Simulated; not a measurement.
# Cr₂O₃: magnetic order against temperature

Eskolaite (Cr₂O₃), trigonal, space group R3̄c (No. 167), a = 4.957 Å and c = 13.592 Å. Classical Heisenberg spins (864 of them), simulated by Monte Carlo with exchange couplings computed with PBEsol with a Hubbard term (U − J = 3.5 eV on Cr, a chosen value on which the result depends).

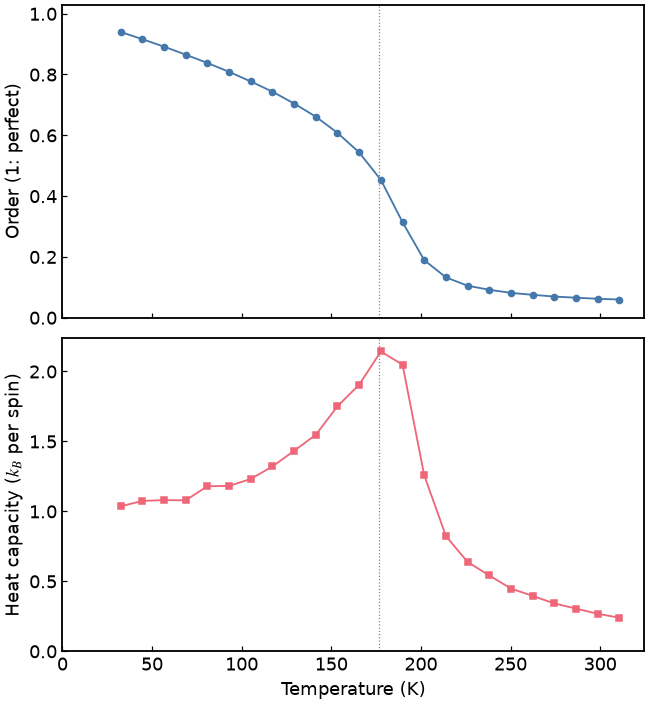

The heat capacity peaks near 177 K, where the antiferromagnetic order breaks down; the grid of temperatures makes this uncertain by some 12 K. Mean-field theory with the same couplings puts the transition at 267 K, about 50 % higher, because it leaves out the fluctuations of neighbouring spins. The measured transition lies at 307 K. Above the peak a little order remains because the simulated piece of crystal is finite, and the scatter of the points is statistical. Towards low temperature the heat capacity tends to one k_B per spin, not to zero: the spins are classical vectors.

Measured cost: 32 min on 8 threads of Arm Neoverse V1, shared host (SCF, exchange couplings and bands, from a saved state, PBEsol+U, spin-polarised, Cr2O3, 10 atoms, k-mesh 8×8×8, cutoff 420 eV). The earlier runs whose files it reads are not counted.
